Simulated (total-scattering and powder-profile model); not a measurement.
# How small crystallites broaden the lines of BaZn₂Sb₂

BaZn₂Sb₂, orthorhombic, space group Pnma (No. 62); a = 10.642 Å, b = 4.523 Å and c = 11.653 Å (computed by DFT). The lines were simulated for Cu Kα₁ and Kα₂ radiation with everything equal but the crystallites: large ones, ones of 50 nm and 5 nm, and ones with a microstrain of 0.2 %. The left panel shows the shape that the simulation gives one line, without its neighbours; the right one shows the widths of all lines. All widths are those of the Kα₁ line alone; the Kα₂ line beside it widens the peak that is measured.

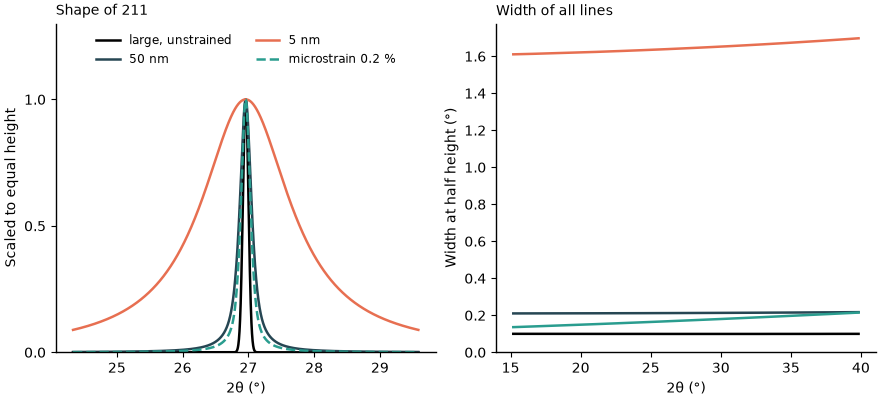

(211) at 27.0° is 0.099° wide for large, unstrained crystallites, which is the instrument's share, and 1.641° for crystallites of 5 nm. Scherrer's formula D = 0.9λ/(β cos θ), with the difference of 1.542° as β, gives 5.3 nm, close to the 5 nm put in. Microstrain, a spread of the lattice constants, broadens lines by 4ε tan θ and so acts most at high angles (0.136° to 0.215° wide over this range at 0.2 %), while the size broadens them by 1/cos θ, nearly evenly at low angles. That difference tells the two apart. The structure is taken as given: this run doesn't tell whether it is the form that the compound takes at room conditions.
